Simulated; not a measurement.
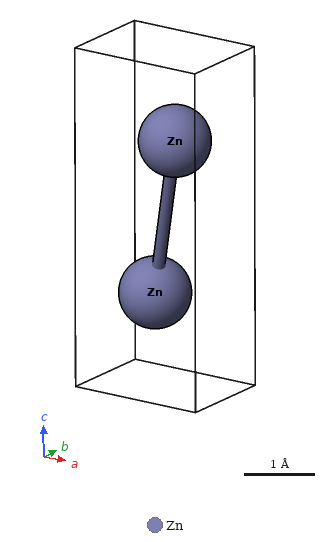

Figure 1. The structure as given in the input (ball-and-stick view of the cell of the calculation, seen slightly off an axis).

**Field-gradient calculation of Zn**

The run: field-gradient calculation of Zn (P-1, 2 atoms in the cell). Method and program: DFT, PBEsol, PAW with the program's default frozen-core files, scalar-relativistic, no spin polarisation.

The structure derives from an entry of the Crystallography Open Database. It belongs to a series of runs on one base structure; here: equal xy, yz and zx shear strains of -2 %, PAW files.

The input
```yaml
crystal:
  lattice:
    - [2.6647980532, -0.0266479805, -0.0266479805]
    - [-1.3554768547, 2.3211068003, -0.0097538378]
    - [-0.049467, -0.049467, 4.9467]
  atoms:
    - { symbol: Zn, position: [0.3333333333, 0.6666666667, 0.25] }
    - { symbol: Zn, position: [0.6666666667, 0.3333333333, 0.75] }
kpoints:
  mp_grid: { grid: [16, 16, 8] }
scf:
  occupations: { method: fermi_dirac, width: 0.03 }
hamiltonian:
  xc: pbesol
  pseudopotentials: { kind: paw }
output:
  forces: true
  stress: true
  eigenvalues: true
  efg: { contact_densities: true }
  write_density: true
  write_potential: true
  elf: true
  volumetric_format: npy
```

Hardware: 1 thread of Arm Neoverse V1, 24 GiB of memory available, shared host.

Launched with:
```bash
dft run input.yaml --threads 1 --pin off --max-ram 3072MiB --backend cpu --events-out ev --progress --plain --runs-dir out
```

What the program printed
```
Engine: dft, aarch64-unknown-linux-gnu
Pseudopotentials: kind: paw
Pseudopotential: Zn, paw, valence charge 12, recommended cutoff 420 eV (normal), Zn.paw
Functional definition: PBEsol
  exchange = pbesol_x
  correlation = pbesol_c
Crystal: 2 atoms, lattice volume = 30.412 Å³
Basis set: ecut = 420 eV, 613 PW (Γ), exchange–correlation on 36×36×72 points (8 copies of the dense FFT grid, shifted against one another)
Bands: 16, of which v1, the nominal top of the filled ones, is band 12 counted from 1 (11 counted from 0)
Symmetry: 2 space group operations
Space group: P-1 (ITA 2), of the structure as read, at distance tolerance 3.1e-5 Å
k-points: 1028 of 2048
Non-local potential: Zn, projectors of the file, l = 0: 2, l = 1: 2, l = 2: 3, l = 3: 1
PAW form: soft (Blöchl's): semilocal exchange-correlation on the pseudo side does not see the compensation charge
PAW frozen core: Zn, regenerated for the run's functional, and the local potential with it (the file was generated under x = pbe(κ = 0.804, μ = 0.2195149727645171), c = pbe(β = 0.06672455060314922))
PAW one-centre angular grid: Zn, 590 points (default); XC on 64 Gauss nodes
Initial density: superposition of atomic densities (neutral atoms: chi_scale 0, normalization atom), corrected by the library's trained network
Initial wavefunctions: pseudopotential atomic-orbital guess
Functional: x = pbesol(κ = 0.804, μ = 0.12345679012345678), c = pbesol(β = 0.046)
SCF iter   1: F=—  HF=-6561.779823 eV  |F-HF|=—  |Δ(HF+E_count)|=         —  Δρ=4.74e-3  dr2=3.89e-3  ethr=1.77e-3  ⟨swp⟩=5.3  Hψ=81277  notcnv=0
preconditioner: auto → none  [metal: Δε(μ)=0.003 eV  Ē_g=12.986 eV  σ=0.030 eV  W_gap=0.03  n_scr=4 (ndim 8)  ℏωp=33.0 eV  f_vac=0.000  D(μ)=0.28/eV (n_scr^D=2)  sad-step TF]
SCF iter   2: F=—  HF=-6561.778879 eV  |F-HF|=—  |Δ(HF+E_count)|=   9.44e-4  Δρ=7.45e-4  dr2=1.23e-4  ethr=1.62e-5  ⟨swp⟩=2.0  Hψ=40892  notcnv=0  defer=19
SCF iter   3: F=—  HF=-6561.778631 eV  |F-HF|=—  |Δ(HF+E_count)|=   2.48e-4  Δρ=5.15e-4  dr2=6.41e-5  ethr=5.11e-7  ⟨swp⟩=2.0  Hψ=28741  notcnv=0  defer=19
SCF iter   4: F=—  HF=-6561.778607 eV  |F-HF|=—  |Δ(HF+E_count)|=   2.36e-5  Δρ=8.14e-5  dr2=1.23e-6  ethr=2.67e-7  ⟨swp⟩=2.5  Hψ=29617  notcnv=0  defer=19
SCF iter   5: F=—  HF=-6561.778608 eV  |F-HF|=—  |Δ(HF+E_count)|=   8.46e-7  Δρ=4.31e-5  dr2=7.99e-7  ethr=5.13e-9  ⟨swp⟩=2.0  Hψ=28334  notcnv=0  defer=19
SCF iter   6: F=-6561.778608 eV  HF=-6561.778608 eV  |F-HF|=4.62e-8  |Δ(HF+E_count)|=   2.09e-8  Δρ=1.31e-5  dr2=4.73e-8  ethr=4.17e-10  ⟨swp⟩=6.9  Hψ=116474  notcnv=0
SCF 1 converged in 6 iterations: F = -6561.778608 eV  dr2 = 4.73e-8
  greatest PAW one-centre occupation: 0.981 electrons in one spin orbital (limit 2), on the Zn atom at site 1 (counted from 0), in its partial waves of l = 2
```

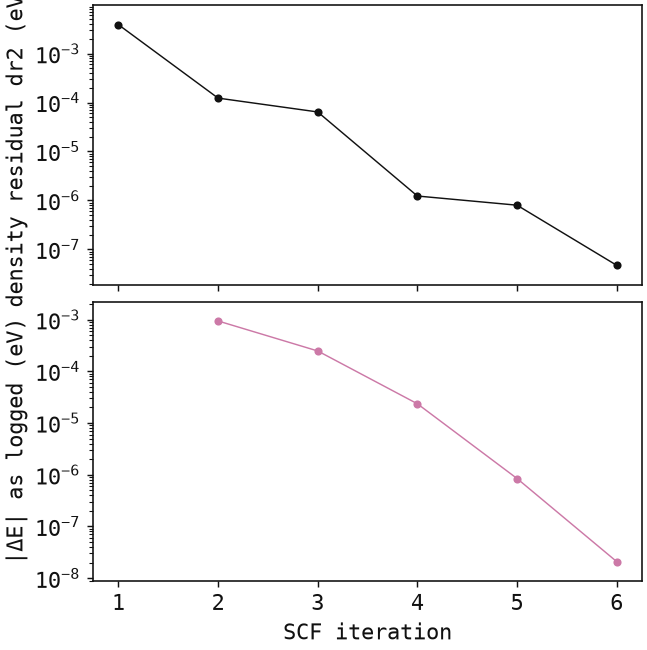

Figure 2. Convergence of the self-consistent field: density residual dr2 and size of the energy change against the SCF iteration. The residual falls at every step.

```
SCF converged after 6 iterations
Free energy (F): -6561.778608 eV
Harris-Foulkes:  -6561.778608 eV  (|F-HF|=4.62e-8)
Internal energy: -6561.777748 eV  (E = F + TS)
E sigma→0 (E₀):  -6561.778178 eV
Entropy (-TS):   -0.000860 eV (-0.430 meV/atom)
Fermi energy:    10.907125 eV
--- Per-component energies (eV) ---
  E_band       = 93.756151
  E_kinetic    = 262.142501
  E_local      = -3076.619205  (includes V_loc(G=0)·N_el)
  E_nonlocal   = 1223.650973
  E_hartree    = 1286.512156
  E_xc         = -272.416179
  E_vxc        = -106.306388  (∫ρ·V_xc dr)
  E_paw        = -3575.730070  (= ΣΔE_a)
  E_vpaw       = -782.146472  (= ΣTr[D̂ρ^β])
  E_aug_tail   = -0.000732  (compensation charges beyond the density's cutoff)
  E_ewald      = -2410.911901
  E_core_change = 1.594710  (= ΣΔE_core)
  E_smearing   = -0.000860  (= −TS)
  E_closure    = 0.000000  (closes the sum)
  Σ components = -6561.778608   (vs F -6561.778608, Δ=0.00e0)
--- Forces (eV/Å), atoms counted from 1 ---
  atom   1  Zn    -0.00646702     0.00043216    -0.00016889
  atom   2  Zn     0.00646702    -0.00043216     0.00016889
  max |Σ_I F_I| component: 0.00e0 eV/Å
--- Stress (GPa, compression-positive) ---
       -5.506012       1.587681       1.019195
        1.587681      -5.540765       1.055728
        1.019195       1.055728      -5.076530
  P = ⅓ Tr σ = -5.3744 GPa (-53.744 kbar)
--- PAW observables at the nuclei: V_zz in 10²¹ V/m², potentials from the cell's mean, atoms counted from 1 ---
  atom   1  Zn V_zz =    +3.776280   η = 0.2797   by run symmetry: allowed
            electrostatic potential = -3946.164138 V   contact ρ = 166280.681246 e/Å³
  atom   2  Zn V_zz =    +3.776280   η = 0.2797   by run symmetry: allowed
            electrostatic potential = -3946.164138 V   contact ρ = 166280.681246 e/Å³
--- Band table (eV; the first three rows and the last of 1028) ---
  k-point 0: bands = ["0.4553", "2.2987", "3.0069", "3.1981", "3.2510", "3.2836", "3.3310", "3.6138", "3.6324", "3.8244", "3.8385", "7.2206", "7.8482", "24.4014", "27.8256", "28.0086"]
  k-point 1: bands = ["0.5499", "2.2881", "3.0086", "3.1970", "3.2466", "3.2823", "3.3269", "3.6246", "3.6432", "3.8190", "3.8332", "6.0086", "9.2675", "22.8249", "27.9648", "28.4952"]
  k-point 2: bands = ["0.8264", "2.2400", "3.0219", "3.1958", "3.2352", "3.2807", "3.3159", "3.6536", "3.6718", "3.8030", "3.8176", "4.7667", "11.1455", "20.3291", "28.2294", "28.7550"]
  k-point 1027: bands = ["2.5065", "2.5095", "2.8130", "2.8196", "3.6113", "3.6136", "3.7984", "3.8093", "4.0130", "4.0150", "8.8590", "8.9372", "10.7640", "10.8859", "20.6662", "20.9651"]
```

File rho_z.tsv
```
# z_ang	rho[e/angstrom^3]
# format = dft-planar-average/11
# lattice	2.664798053	-0.026647981	-0.026647981
# lattice	-1.355476855	2.321106800	-0.009753838
# lattice	-0.049467000	-0.049467000	4.946700000
# sites	2
# site	30	-0.027751969	1.526155123	1.221289781
# site	30	1.287606167	0.718836696	3.689008400
0.000000	1.455996e-1
0.137422	1.524043e-1
0.274844	1.752222e-1
0.412266	2.217547e-1
0.549688	3.049163e-1
0.687110	4.591842e-1
0.824532	7.854209e-1
0.961955	1.412580e0
1.099377	2.212907e0
1.236799	2.610692e0
1.374221	2.212921e0
1.511643	1.412597e0
1.649065	7.854318e-1
1.786487	4.591833e-1
1.923909	3.049011e-1
2.061331	2.217261e-1
2.198753	1.751837e-1
2.336175	1.523605e-1
2.473597	1.455542e-1
2.611019	1.523605e-1
2.748441	1.751837e-1
2.885864	2.217261e-1
3.023286	3.049011e-1
3.160708	4.591833e-1
3.298130	7.854318e-1
3.435552	1.412597e0
3.572974	2.212921e0
3.710396	2.610692e0
3.847818	2.212907e0
3.985240	1.412580e0
4.122662	7.854209e-1
4.260084	4.591842e-1
4.397506	3.049163e-1
4.534928	2.217547e-1
4.672350	1.752222e-1
4.809773	1.524043e-1
```

File v_z.tsv
```
# z_ang	v_es[eV]	v_tot[eV]
# format = dft-planar-average/11
# xc	pbesol
# density_cutoff_ev	1680
# datasets	Zn=:simpson_from_first_knot:soft:shift=-765113
# lattice	2.664798053	-0.026647981	-0.026647981
# lattice	-1.355476855	2.321106800	-0.009753838
# lattice	-0.049467000	-0.049467000	4.946700000
# sites	2
# site	30	-0.027751969	1.526155123	1.221289781
# site	30	1.287606167	0.718836696	3.689008400
0.000000	1.173972e1	2.911622e0
0.137422	1.154219e1	2.657112e0
0.274844	1.074913e1	1.607040e0
0.412266	8.880218e0	-7.600863e-1
0.549688	6.150057e0	-4.311909e0
0.687110	3.216881e0	-8.397092e0
0.824532	4.808246e-1	-1.234821e1
0.961955	-1.774824e0	-1.562124e1
1.099377	-3.259864e0	-1.776202e1
1.236799	-3.772910e0	-1.849999e1
1.374221	-3.260235e0	-1.776245e1
1.511643	-1.775609e0	-1.562216e1
1.649065	4.795670e-1	-1.234966e1
1.786487	3.215115e0	-8.399103e0
1.923909	6.147787e0	-4.314420e0
2.061331	8.877496e0	-7.629500e-1
2.198753	1.074605e1	1.604050e0
2.336175	1.153888e1	2.654219e0
2.473597	1.173634e1	2.908822e0
2.611019	1.153888e1	2.654219e0
2.748441	1.074605e1	1.604050e0
2.885864	8.877496e0	-7.629500e-1
3.023286	6.147787e0	-4.314420e0
3.160708	3.215115e0	-8.399103e0
3.298130	4.795670e-1	-1.234966e1
3.435552	-1.775609e0	-1.562216e1
3.572974	-3.260235e0	-1.776245e1
3.710396	-3.772910e0	-1.849999e1
3.847818	-3.259864e0	-1.776202e1
3.985240	-1.774824e0	-1.562124e1
4.122662	4.808246e-1	-1.234821e1
4.260084	3.216881e0	-8.397092e0
4.397506	6.150057e0	-4.311909e0
4.534928	8.880218e0	-7.600863e-1
4.672350	1.074913e1	1.607040e0
4.809773	1.154219e1	2.657112e0
```

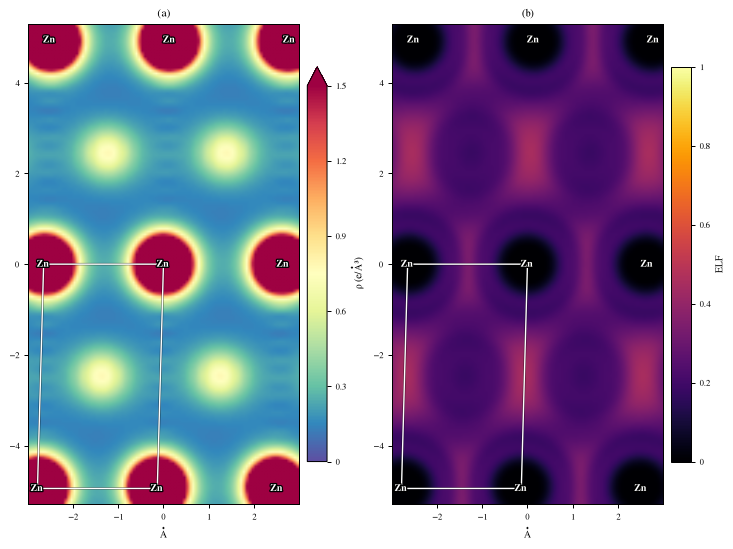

Figure 3. (a) valence pseudo-density; (b) electron localisation function on the (010) plane of the conventional cell. The section cuts through Zn sites. Zn–Zn (2.64 Å): ρ is about 0.25 e/Å³ halfway; the ELF is about 0.35 at the midpoint, which marks nearly free electrons, as in a simple metal. Away from the nuclei the density in this plane falls to 0.12 e/Å³ at its lowest. In a PAW calculation such maps are meaningful between the atoms, not at the nuclei.

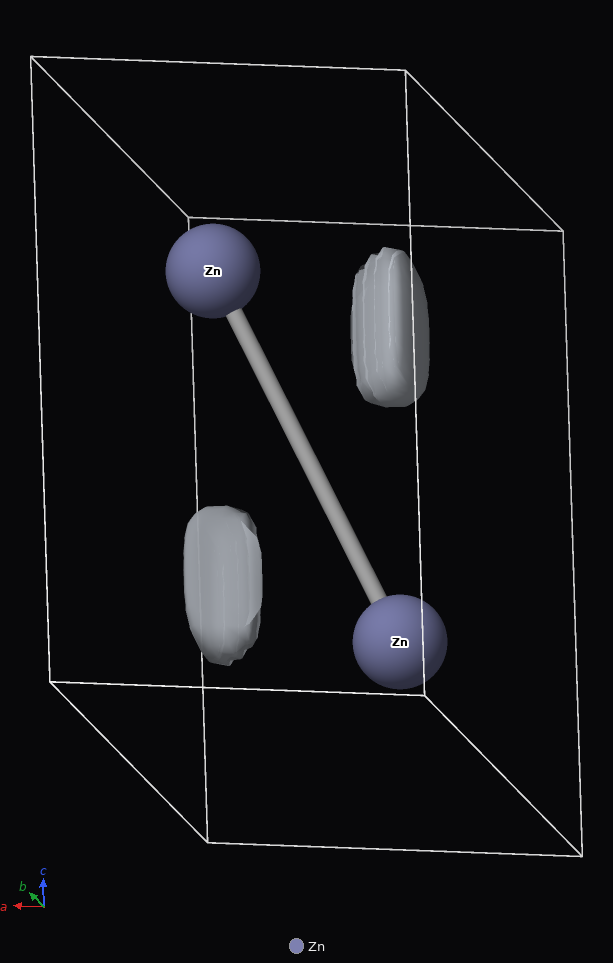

Figure 4. Isosurface of the electron localisation function at 0.4 (grey), seen at an oblique angle. Only the valence region is drawn (cores and ρ < 0.01 e/Å³ removed). Sticks mark near contacts. The outline is the cell set on symmetry axes. Along the contacts the grid gives the following. Zn–Zn (2.69 Å): the ELF is about 0.35 at the midpoint (no shared electron pair).

Key numbers

```json
{"quantity": "outcome", "value": "converged"}
{"quantity": "space group (tolerance 0.01 Å)", "value": "P-1 (2)"}
{"quantity": "electrons treated", "value": "24"}
{"quantity": "free energy", "value": "−6561.7786 eV"}
{"quantity": "Fermi energy", "value": "10.907 eV"}
{"quantity": "pressure", "value": "−5.37 GPa"}
{"quantity": "field gradient V_zz (10²¹ V/m²)", "value": "Zn 3.78, Zn 3.78"}
{"quantity": "largest force (length of the vector)", "value": "0.006 eV/Å"}
{"quantity": "wall time", "value": "41 s"}
{"quantity": "peak memory", "value": "0.66 GiB"}
```

Remarks

The cell is under a tension of 5.4 GPa at this level, so it is not at its equilibrium volume.
